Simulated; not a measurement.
## ZnS (F-43m): V_Zn, q = 0

Wanted: the geometry of V_Zn at charge 0 in ZnS (F-43m), and the states that it brings. We take a cell of 54 host atoms with 1 Zn taken out.

Main program and level: unnamed code; plane-wave PAW DFT, r2SCAN; relaxation and single points of a defect supercell.

### 1. Starting point

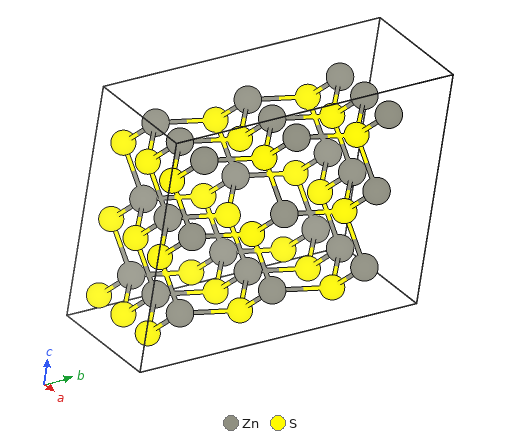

Start, viewed slightly off an axis; zinc grey, sulfur yellow.

The cell holds 53 atoms: 26 Zn and 27 S. Cell: a = 11.435 Å, b = 11.435 Å, c = 11.435 Å, α = 60.0°, β = 60.0°, γ = 60.0°. It derives from ZnS (space group F-43m). Nearest the centre at fractional (0.667, 0.333, 0.667): S22 at 2.33 Å, S40 at 2.33 Å, S28 at 2.33 Å, S24 at 2.33 Å, Zn50 at 3.81 Å, Zn43 at 3.81 Å, Zn35 at 3.81 Å, Zn11 at 3.81 Å.

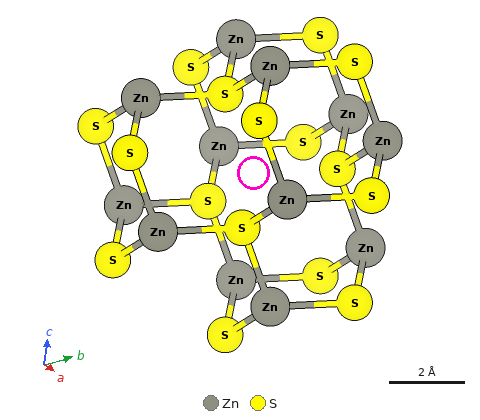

The atoms within 5 Å of the centre. A ring marks the centre wherever it is empty.

The host's dielectric constants go in as inputs: 6.09 for the electrons alone, 9.21 with the ions, computed on the host (DFPT, PBEsol, on the r2SCAN cell), and a cell off the functional's own equilibrium shifts the ionic part.

The cell's shortest repeat is 11.4 Å.

The run is spin-polarised, with the moment locked to 2 μB.

### 2. Geometry, r2SCAN

Each atom starts 0.05 Å or so off its site in a random direction: a symmetric start keeps its symmetry, and would miss off-centre moves and Jahn–Teller distortions. Forces are taken at one point at (¼, ¼, ¼). The moment is locked at 2 μB to get this spin state; other moments, where tried, are runs of their own.

Input file q0_M2.relax/input.yaml:

```yaml
crystal:
  lattice:
    - [0.0, 8.08548368, 8.08548368]
    - [8.08548368, 0.0, 8.08548368]
    - [8.08548368, 8.08548368, 0.0]
  atoms:
    - { symbol: Zn, position: [0.0, 0.0, 0.0] }
    - { symbol: S, position: [0.25, 0.25, 0.25] }
    - { symbol: Zn, position: [0.0, 0.0, 0.33333333] }
    - { symbol: S, position: [0.25, 0.25, 0.58333333] }
    - { symbol: Zn, position: [0.0, 0.0, 0.66666667] }
    - { symbol: S, position: [0.25, 0.25, 0.91666667] }
    - { symbol: Zn, position: [0.0, 0.33333333, 0.0] }
    - { symbol: S, position: [0.25, 0.58333333, 0.25] }
    - { symbol: Zn, position: [0.0, 0.33333333, 0.33333333] }
    - { symbol: S, position: [0.25, 0.58333333, 0.58333333] }
    - { symbol: Zn, position: [0.0, 0.33333333, 0.66666667] }
    - { symbol: S, position: [0.25, 0.58333333, 0.91666667] }
    - { symbol: Zn, position: [0.0, 0.66666667, 0.0] }
    - { symbol: S, position: [0.25, 0.91666667, 0.25] }
    - { symbol: Zn, position: [0.0, 0.66666667, 0.33333333] }
    - { symbol: S, position: [0.25, 0.91666667, 0.58333333] }
    - { symbol: Zn, position: [0.0, 0.66666667, 0.66666667] }
    - { symbol: S, position: [0.25, 0.91666667, 0.91666667] }
    - { symbol: Zn, position: [0.33333333, 0.0, 0.0] }
    - { symbol: S, position: [0.58333333, 0.25, 0.25] }
    - { symbol: Zn, position: [0.33333333, 0.0, 0.33333333] }
    - { symbol: S, position: [0.58333333, 0.25, 0.58333333] }
    - { symbol: Zn, position: [0.33333333, 0.0, 0.66666667] }
    - { symbol: S, position: [0.58333333, 0.25, 0.91666667] }
    - { symbol: Zn, position: [0.33333333, 0.33333333, 0.0] }
    - { symbol: S, position: [0.58333333, 0.58333333, 0.25] }
    - { symbol: Zn, position: [0.33333333, 0.33333333, 0.33333333] }
    - { symbol: S, position: [0.58333333, 0.58333333, 0.58333333] }
    - { symbol: Zn, position: [0.33333333, 0.33333333, 0.66666667] }
    - { symbol: S, position: [0.58333333, 0.58333333, 0.91666667] }
    - { symbol: Zn, position: [0.33333333, 0.66666667, 0.0] }
    - { symbol: S, position: [0.58333333, 0.91666667, 0.25] }
    - { symbol: Zn, position: [0.33333333, 0.66666667, 0.33333333] }
    - { symbol: S, position: [0.58333333, 0.91666667, 0.58333333] }
    - { symbol: Zn, position: [0.33333333, 0.66666667, 0.66666667] }
    - { symbol: S, position: [0.58333333, 0.91666667, 0.91666667] }
    - { symbol: Zn, position: [0.66666667, 0.0, 0.0] }
    - { symbol: S, position: [0.91666667, 0.25, 0.25] }
    - { symbol: Zn, position: [0.66666667, 0.0, 0.33333333] }
    - { symbol: S, position: [0.91666667, 0.25, 0.58333333] }
    - { symbol: Zn, position: [0.66666667, 0.0, 0.66666667] }
    - { symbol: S, position: [0.91666667, 0.25, 0.91666667] }
    - { symbol: Zn, position: [0.66666667, 0.33333333, 0.0] }
    - { symbol: S, position: [0.91666667, 0.58333333, 0.25] }
    - { symbol: Zn, position: [0.66666667, 0.33333333, 0.33333333] }
    - { symbol: S, position: [0.91666667, 0.58333333, 0.58333333] }
    - { symbol: S, position: [0.91666667, 0.58333333, 0.91666667] }
    - { symbol: Zn, position: [0.66666667, 0.66666667, 0.0] }
    - { symbol: S, position: [0.91666667, 0.91666667, 0.25] }
    - { symbol: Zn, position: [0.66666667, 0.66666667, 0.33333333] }
    - { symbol: S, position: [0.91666667, 0.91666667, 0.58333333] }
    - { symbol: Zn, position: [0.66666667, 0.66666667, 0.66666667] }
    - { symbol: S, position: [0.91666667, 0.91666667, 0.91666667] }
  host:
    repeats: [3, 3, 3]
    atoms:
      - { symbol: Zn, position: [0.0, 0.0, 0.0] }
      - { symbol: S, position: [0.75, 0.75, 0.75] }
basis:
  ecutwfc: 500
  xc_grid: 2
hamiltonian:
  xc: r2scan
  pseudopotentials: { kind: paw, paw: { folder: soft_1 } }
kpoints:
  mp_grid: { grid: [1, 1, 1], shift: [0.25, 0.25, 0.25] }
magnetization:
  spin_polarized: true
  initial_magnetization: 2
  spin_locking: { lock_magnetization: hard }
scf:
  occupations: { method: fixed }
  max_iter: 100
output:
  forces: true
  charged_corrections:
    epsilon: 6.09
    static_epsilon: 9.21
    defect_position: [0.666667, 0.333333, 0.666667]
relax:
  f_tol: 0.02
  max_steps: 80
  random_displacement: { amplitude: 0.05, seed: 2655 }
checkpoint:
  write: "../q0_M2.relax.run"
  compress: false
  write_wavefunctions: true
  write_every: 100000
```

The run is started by

```console
$ dft run input.yaml --threads 4 --pin off --max-ram 15073MiB --backend cpu --events-out ev --progress --plain --runs-dir out
```

Numbers of over 12 decimals in the logs are rounded to 6 here.

What it wrote:

```text
[... repeated set-up lines and file paths are left out, and long positions are rounded to six places ...]
Warning: This run holds its total moment fixed (magnetization.spin_locking.lock_magnetization: hard) and mixes its density by anderson or broyden (scf.mixing.algorithm, typed or taken by auto). [...]
Engine: dft, aarch64-unknown-linux-gnu
Pseudopotentials: kind: paw
Pseudopotential: Zn, paw, valence charge 12, recommended cutoff 500 eV (meta_gga), soft_1/Zn.paw
Pseudopotential: S, paw, valence charge 6, recommended cutoff 500 eV (meta_gga), soft_1/S.paw
Functional definition: r2SCAN
  parameter k0 = 0.174
  parameter k1 = 0.065
  parameter a1 = 4.9479
  exchange = r2scan_x(k0 = k0, k1 = k1, a1 = a1)
  correlation = r2scan_c
Crystal: 53 atoms, lattice volume = 1057.178 Å³
Basis set: ecut = 500 eV, 26813 PW (Γ), exchange–correlation on 180×180×180 points (8 copies of the dense FFT grid, shifted against one another)
Bands: 291, of which v1, the nominal top of the filled ones, is band 237 counted from 1 (236 counted from 0)
Symmetry: 1 space group operations
k-points: 1
Non-local potential: Zn, projectors of the file, l = 0: 2, l = 1: 2, l = 2: 3, l = 3: 1
Non-local potential: S, projectors of the file, l = 0: 2, l = 1: 2, l = 2: 1
PAW form: soft (Blöchl's): semilocal exchange-correlation on the pseudo side does not see the compensation charge
PAW frozen core: Zn, regenerated for the run's functional (the file was generated under x = pbe(κ = 0.804, μ = 0.219515), c = pbe(β = 0.066725))
PAW frozen core: S, regenerated for the run's functional (the file was generated under x = pbe(κ = 0.804, μ = 0.219515), c = pbe(β = 0.066725))
PAW one-centre angular grid: Zn, 590 points (default); XC on 160 Gauss nodes
PAW one-centre angular grid: S, 302 points (default); XC on 160 Gauss nodes
Initial density: superposition of atomic densities (chi_scale 0.1, normalization cell, long waves kept (reshape's long-wave potential 0.17 eV rms))
Starting moments: Σ|m| = 2 μB on 53 of 53 sites
Initial wavefunctions: pseudopotential atomic-orbital guess
Functional: x = r2scan, c = r2scan; τ floored in thin density (d = 2e-4 eV/Å³)
SCF iter   1: F=—  HF=-110971.286094 eV  |F-HF|=—  |Δ(HF+E_count)|=         —  Δρ=2.88e-2 (↑2.50e-2 ↓2.88e-2)  dr2=1.68e1  dr2_τ=1.09e-1  dr2_m=1.99e-1  M=2.000 μB ∫|m|=2.068 μB  β_m=1.20  ethr=3.10e-3  ⟨swp⟩=5.0  Hψ=2146  notcnv=0  defer=90
preconditioner: auto → Resta (q_TF=auto, 2.387 Å⁻¹)  ε∞=5.4  [insulator: Δε(μ)=0.250 eV  Ē_g=11.811 eV  n_scr=258 (ndim 8)  ℏωp=24.9 eV  f_vac=0.003  ε∞_Penn≈5.4]
spin=Collinear: Resta preconditioning applied to the charge; magnetization (m = ρ↑ − ρ↓) channel mixes plain (no charge-response kernel on spin).
SCF iter   2: F=—  HF=-110970.025734 eV  |F-HF|=—  |Δ(HF+E_count)|=    1.26e0  Δρ=1.56e-2 (↑1.56e-2 ↓1.53e-2)  dr2=6.91e0  dr2_τ=1.23e-2  dr2_m=7.92e-3  M=2.000 μB ∫|m|=2.266 μB  β_m=1.20  ethr=3.10e-3  ⟨swp⟩=3.0  Hψ=1074  notcnv=0  defer=98  κ⁻¹=1.0e0(r=1)
SCF iter   3: F=—  HF=-110969.785911 eV  |F-HF|=—  |Δ(HF+E_count)|=   2.40e-1  Δρ=5.94e-3 (↑5.93e-3 ↓5.94e-3)  dr2=1.22e0  dr2_τ=5.60e-3  dr2_m=1.80e-2  M=2.000 μB ∫|m|=2.312 μB  β_m=1.20  ethr=1.46e-3  ⟨swp⟩=3.0  Hψ=1027  notcnv=0  defer=104  κ⁻¹=8.4e-2(r=2)
SCF iter   4: F=—  HF=-110969.873753 eV  |F-HF|=—  |Δ(HF+E_count)|=   8.78e-2  Δρ=4.69e-3 (↑2.96e-3 ↓4.69e-3)  dr2=9.37e-1  dr2_τ=3.23e-3  dr2_m=2.60e-2  M=2.000 μB ∫|m|=2.281 μB  β_m=1.20  ethr=2.58e-4  ⟨swp⟩=3.0  Hψ=1018  notcnv=0  defer=104  κ⁻¹=1.8e-2(r=3)
SCF iter   5: F=—  HF=-110969.871600 eV  |F-HF|=—  |Δ(HF+E_count)|=   2.15e-3  Δρ=3.97e-3 (↑2.94e-3 ↓3.97e-3)  dr2=7.52e-1  dr2_τ=1.95e-3  dr2_m=1.10e-2  M=2.000 μB ∫|m|=2.275 μB  β_m=1.20  ethr=1.98e-4  ⟨swp⟩=1.0  Hψ=485  notcnv=0  defer=104  κ⁻¹=1.4e-3(r=4)
SCF iter   6: F=—  HF=-110969.927500 eV  |F-HF|=—  |Δ(HF+E_count)|=   5.59e-2  Δρ=3.71e-3 (↑1.40e-3 ↓3.71e-3)  dr2=5.00e-1  dr2_τ=4.31e-3  dr2_m=3.22e-2  M=2.000 μB ∫|m|=2.325 μB  β_m=1.20  ethr=1.59e-4  ⟨swp⟩=3.5  Hψ=922  notcnv=0  defer=104  κ⁻¹=3.4e-4(r=5)
SCF iter   7: F=—  HF=-110969.911975 eV  |F-HF|=—  |Δ(HF+E_count)|=   1.55e-2  Δρ=1.53e-3 (↑9.86e-4 ↓1.53e-3)  dr2=7.91e-2  dr2_τ=5.10e-4  dr2_m=4.27e-3  M=2.000 μB ∫|m|=2.261 μB  β_m=1.20  ethr=1.06e-4  ⟨swp⟩=2.0  Hψ=992  notcnv=0  defer=103  κ⁻¹=1.9e-4(r=6)
SCF iter   8: F=—  HF=-110969.912320 eV  |F-HF|=—  |Δ(HF+E_count)|=   3.45e-4  Δρ=1.13e-3 (↑6.88e-4 ↓1.13e-3)  dr2=4.91e-2  dr2_τ=2.99e-4  dr2_m=2.38e-3  M=2.000 μB ∫|m|=2.263 μB  β_m=1.20  ethr=1.67e-5  ⟨swp⟩=2.0  Hψ=914  notcnv=0  defer=104  κ⁻¹=1.9e-4(r=7)
SCF iter   9: F=—  HF=-110969.910317 eV  |F-HF|=—  |Δ(HF+E_count)|=   2.00e-3  Δρ=5.97e-4 (↑2.03e-4 ↓5.97e-4)  dr2=1.14e-2  dr2_τ=1.01e-4  dr2_m=8.84e-4  M=2.000 μB ∫|m|=2.264 μB  β_m=1.20  ethr=1.04e-5  ⟨swp⟩=3.5  Hψ=926  notcnv=0  defer=104  κ⁻¹=7.8e-5(r=8)
SCF iter  10: F=—  HF=-110969.910627 eV  |F-HF|=—  |Δ(HF+E_count)|=   3.10e-4  Δρ=4.82e-4 (↑2.07e-4 ↓4.82e-4)  dr2=7.55e-3  dr2_τ=4.90e-5  dr2_m=4.58e-4  M=2.000 μB ∫|m|=2.260 μB  β_m=1.20  ethr=2.40e-6  ⟨swp⟩=2.0  Hψ=916  notcnv=0  defer=104  κ⁻¹=4.3e-5(r=8)
[...]
relax step   3: F+E_penalty+E_count = -110970.53004728 eV  Δ(F+E_penalty+E_count) = -1.269e-1 eV  max|allowed force component| = 3.379e-1 eV/Å  Δτ_max = 0.2000 Å  (14 SCF iters, dr2 threshold 1.19e-5 eV, accepted)
relax step   4: F+E_penalty+E_count = -110970.58946310 eV  Δ(F+E_penalty+E_count) = -5.942e-2 eV  max|allowed force component| = 7.262e-2 eV/Å  Δτ_max = 0.1234 Å  (9 SCF iters, dr2 threshold 3.40e-5 eV, accepted)
relax step   5: F+E_penalty+E_count = -110970.58725419 eV  Δ(F+E_penalty+E_count) = +2.209e-3 eV  max|allowed force component| = 9.942e-2 eV/Å  Δτ_max = 0.0503 Å  (14 SCF iters, rejected (line search))
[...]
relax step   6: F+E_penalty+E_count = -110970.59381226 eV  Δ(F+E_penalty+E_count) = -4.349e-3 eV  max|allowed force component| = 9.614e-3 eV/Å  Δτ_max = 0.0150 Å  (14 SCF iters, accepted)
NSCF: frozen V_eff on 1 k-points
the band table was solved once a step of the walk had ended and its energy, with any forces and stress, was formed, with the checks that follow a solve (2603 applications of the Hamiltonian). They found nothing against the state; [...]
iter 1 solved again at ethr=1.75e-12 eV; its pass at ethr=3.10e-3 eV (dr2=8.30e-9 eV) is discarded
SCF iter   1: F=—  HF=-110970.593812 eV  |F-HF|=—  |Δ(HF+E_count)|=         —  Δρ=4.44e-7 (↑3.72e-7 ↓4.44e-7)  dr2=8.24e-9  dr2_τ=4.26e-11  dr2_m=2.39e-10  M=2.000 μB ∫|m|=2.275 μB  β_m=1.20  ethr=1.75e-12  ⟨swp⟩=2.0  Hψ=2087  notcnv=0
SCF iter   2: F=-110970.593812 eV  HF=-110970.593812 eV  |F-HF|=8.15e-10  |Δ(HF+E_count)|=  7.86e-10  Δρ=3.28e-7 (↑2.92e-7 ↓3.28e-7)  dr2=6.03e-9  dr2_τ=1.24e-11  dr2_m=2.86e-11  M=2.000 μB ∫|m|=2.275 μB  ethr=1.74e-12  ⟨swp⟩=3.0  Hψ=1067  notcnv=0
SCF 7 converged in 2 iterations: F = -110970.593812 eV  dr2 = 6.03e-9
NSCF: frozen V_eff on 1 k-points
the band table was solved once a step of the walk had ended and its energy, with any forces and stress, was formed, with the checks that follow a solve (1781 applications of the Hamiltonian). They found nothing against the state; [...]
SCF converged after 2 iterations
Stability not checked: this state was not tested for a lower state beside it, because the mixer in use, unlike msr1, does not test its closes by its own steps (another_mixer; see scf.mixing.algorithm and scf.lower_state_search)
Magnetization: 2.0000 μB (238.0000 up, 236.0000 down)
Absolute magnetization: 2.2858 μB (∫|ρ↑−ρ↓|, with the PAW one-centre terms)
Spin contamination: 0.0064 ħ² per cell (⟨S²⟩ above its minimum at these occupations)
Per-site moments (μB) at R_I (Å): [(0.00162539, 0.961152), (0.078331, 0.963033), (0.00166419, 0.962531), [... 50 left out ...]
Free energy (F): -110970.593812 eV
Harris-Foulkes:  -110970.593812 eV  (|F-HF|=8.15e-10)
Internal energy: -110970.593812 eV  (E = F + TS)
E sigma→0 (E₀):  -110970.593812 eV
Fermi energy:    5.286352 (↑ 5.286352, ↓ 5.217555) eV
--- Per-component energies (eV) ---
  E_band       = -152.665910
  E_kinetic    = 6651.810188
  E_local      = -60162.475552  (includes V_loc(G=0)·N_el)
  E_nonlocal   = 22410.882061
  E_hartree    = 23057.817443
  E_xc         = -4083.028964
  E_vxc        = -3736.815226  (∫ρ·V_xc dr)
  E_paw        = -66482.107214  (= ΣΔE_a)
  E_vpaw       = -11613.502370  (= ΣTr[D̂ρ^β])
  E_aug_tail   = 0.001796  (compensation charges beyond the density's cutoff)
  E_vtau       = 181.799281  (kinetic-family band-sum trace: ∫τ·v_τ [+ j·A + Jᵃ·Aᵃ] dr)
  E_ewald      = -32355.781830
  E_core_change = -7.711740  (= ΣΔE_core)
  E_smearing   = -0.000000  (= −TS)
  E_closure    = 0.000000  (closes the sum)
  Σ components = -110970.593812   (vs F -110970.593812, Δ=0.00e0)
--- Forces (eV/Å), atoms counted from 1 ---
  atom   1  Zn    -0.00284101    -0.00097115     0.00087909
  atom   2  S     -0.00263708    -0.00687979    -0.00432166
  [... 8 atoms left out ...]
  atom  11  Zn     0.00014635    -0.00390289    -0.00287412
  [... 10 atoms left out ...]
  atom  22  S     -0.00577820    -0.00568626    -0.00225555
  [... 1 atom left out ...]
  atom  24  S     -0.00152318     0.00267250     0.00712725
  atom  25  Zn     0.00008113    -0.00472929     0.00021073
  [... 2 atoms left out ...]
  atom  28  S     -0.00056006     0.00738115    -0.00007947
  [... 6 atoms left out ...]
  atom  35  Zn     0.00054528     0.00090104    -0.00386342
  [... 4 atoms left out ...]
  atom  40  S      0.00871054     0.00055612    -0.00026195
  [... 2 atoms left out ...]
  atom  43  Zn    -0.00378444    -0.00286633    -0.00096439
  [... 6 atoms left out ...]
  atom  50  Zn    -0.00284750    -0.00308084     0.00032546
  [... 1 atom left out ...]
  atom  52  Zn    -0.00074275     0.00056603    -0.00241832
  [... 1 atom left out ...]
  max |Σ_I F_I| component: 1.63e-4 eV/Å
--- Band table (eV) ---
  k-point 0 ↑: bands = ["-8.3202", "-7.9450", "-7.7591", "-7.7590", [... 283 left out ...] "12.4718", "12.6943", "12.6945", "12.8130"]
  k-point 0 ↓: bands = ["-8.2621", "-7.8869", "-7.6943", "-7.6942", [... 283 left out ...] "12.4888", "12.7104", "12.7106", "12.8344"]
--- Relaxed structure (6 steps of the walk, 5 accepted, 0 SCFs on fresh bases) ---
  F+E_penalty+E_count = -110970.59381226 eV   max|allowed force component| = 9.614e-3 eV/Å
  atoms:
    - { symbol: Zn, position: [-0.000917, 0.000823, -0.001008] }
    - { symbol: S, position: [0.249835, 0.250289, 0.249616] }
    [... 8 atoms left out ...]
    - { symbol: Zn, position: [-6.121091122535116e-5, 0.332289, 0.665009] }
    [... 10 atoms left out ...]
    - { symbol: S, position: [0.588912, 0.255968, 0.588658] }
    [... 1 atom left out ...]
    - { symbol: S, position: [0.581956, 0.249041, 0.921368] }
    - { symbol: Zn, position: [0.335954, 0.332377, -0.003198] }
    [... 2 atoms left out ...]
    - { symbol: S, position: [0.581963, 0.588656, 0.581701] }
    [... 6 atoms left out ...]
    - { symbol: Zn, position: [0.335942, 0.664113, 0.665053] }
    [... 4 atoms left out ...]
    - { symbol: S, position: [0.921621, 0.249004, 0.581754] }
    [... 2 atoms left out ...]
    - { symbol: Zn, position: [0.665265, 0.332341, -0.000383] }
    [... 6 atoms left out ...]
    - { symbol: Zn, position: [0.665425, 0.663980, 0.335706] }
    [... 1 atom left out ...]
    - { symbol: Zn, position: [0.665281, 0.666920, 0.664942] }
    [... 1 atom left out ...]
```

Wall time 9.2 min (4 threads of Arm Neoverse V2, shared host); peak memory 4.8 GiB.

Relaxation path:

```
step  energy less that of the first step (eV)  largest force component (eV/Å)
   1                                   0.0000                          0.8004
   2                                  -0.4915                          0.4369
   3                                  -0.6184                          0.3379
   4                                  -0.6778                          0.0726
   5                                  -0.6756                          0.0994
   6                                  -0.6822                          0.0096
```

Relaxation step 5 was tried and not accepted.

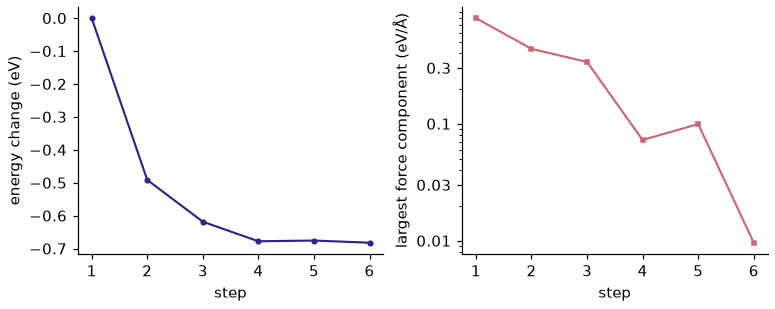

Energy and largest force along the relaxation.

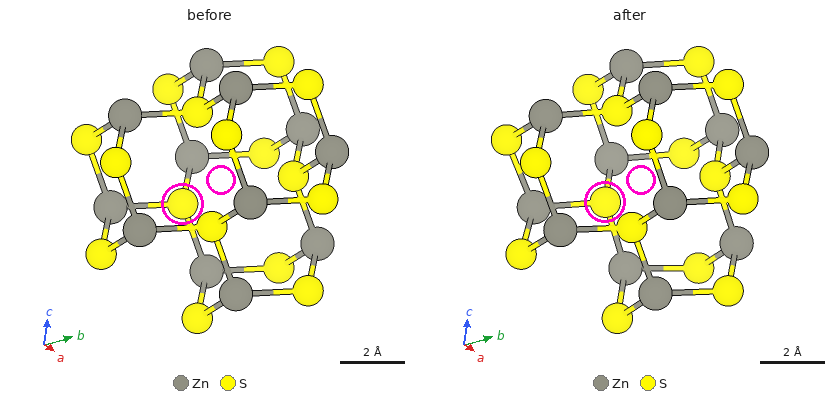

Before and after: the atoms that start within 5 Å of the centre. S22, which moves most, is ringed if it is among them. A ring with no atom in it marks the empty centre.

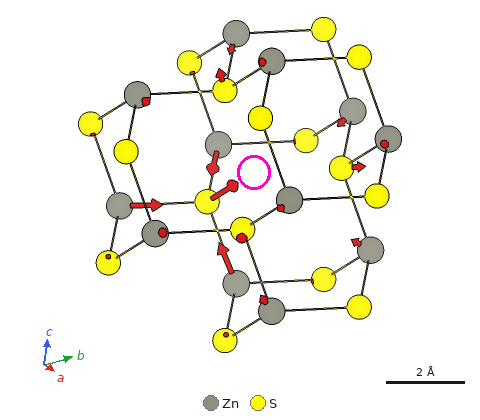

Displacements in the relaxation from the typed sites near the centre, exaggerated, the mean shift taken out; the longest in the cell stands for 0.16 Å. A ring marks the centre wherever it is empty.

The atoms that moved most (Å, from the sites as typed, ahead of the random displacement, the mean shift of all atoms taken out):

```
atom      dx      dy      dz  length
 S22   0.090   0.090   0.090   0.156
Zn29  -0.070   0.059   0.060   0.109
Zn45   0.059   0.059  -0.070   0.109
Zn41   0.060  -0.069   0.060   0.109
 S24   0.029   0.029  -0.022   0.047
 S40  -0.022   0.029   0.029   0.047
 S28   0.029  -0.022   0.029   0.046
 Zn9   0.011  -0.003  -0.035   0.037
```

The largest force component ends at 0.0096 eV/Å, within the tolerance of 0.02 eV/Å. The energy fell by 0.68 eV, counted from the randomly displaced start.

The atoms nearest to the centre after the run:

```
atom  distance (Å)
 S22         2.177
 S24         2.378
 S40         2.380
 S28         2.384
Zn41         3.724
Zn29         3.727
Zn45         3.729
Zn37         3.776
 Zn5         3.777
Zn25         3.778
 Zn9         3.780
Zn35         3.782
Zn50         3.783
Zn43         3.794
Zn11         3.795
Zn52         3.797
```

(Continued in part 2 of 2.)

[Logs are printed without paths, hosts, clocks, repeated set-up lines and the standing remarks that a program may print on its own settings, such as how far it seeks lower states.]

[Hosts, paths, dates, database ids (printed as entryN), source tags and the programs' standing remarks are cut or masked in the printed files.]

[A defect's name tells the site on which it was built; relaxed atoms can leave that site.]

[For some hosts the program warned that the k-mesh of the response run may be too coarse for force constants and the static dielectric constant; such warnings are not shown here.]
